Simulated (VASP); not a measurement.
# Counting the atoms in a cell of ZrGeSe

ZrGeSe (space group P4/nmm, No. 129), with a = 3.674 Å and c = 8.277 Å. This is the relaxed structure, by AM05 in VASP.

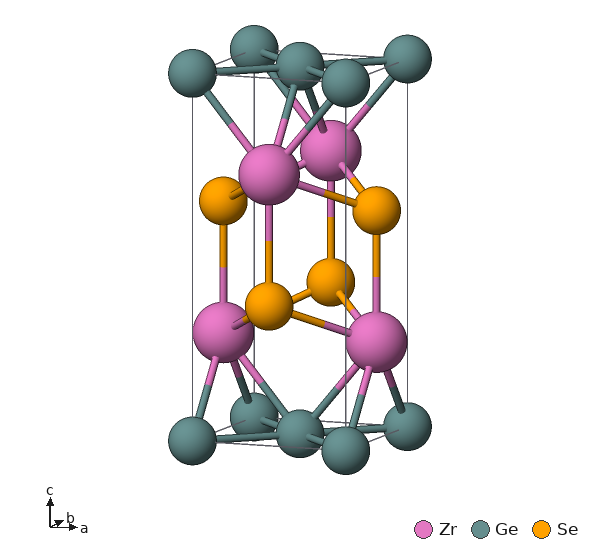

The picture shows more atoms than one cell owns: a corner is shared by eight cells, an edge by four and a face by two. That gives:

| element | place | drawn | share of each | atoms |
| --- | --- | --- | --- | --- |
| Zr | on a face | 4 | 1/2 | 2 |
| Ge | at a corner | 8 | 1/8 | 1 |
| Ge | on a face | 2 | 1/2 | 1 |
| Se | on a face | 4 | 1/2 | 2 |

So the cell holds 2 Zr, 2 Ge and 2 Se, which is two formula units of ZrGeSe.

Its volume is 111.75 Å³ and the atoms in it weigh 485.65 u, so the density is 485.65 × 1.6605 / 111.75 = 7.22 g/cm³.

The run (VASP, cell relaxation, AM05, ZrGeSe, 6 atoms, k-mesh 8×8×4, cutoff 450 eV) took 3 min on 8 MPI ranks of AMD EPYC 7R43 (Zen 3), shared host.
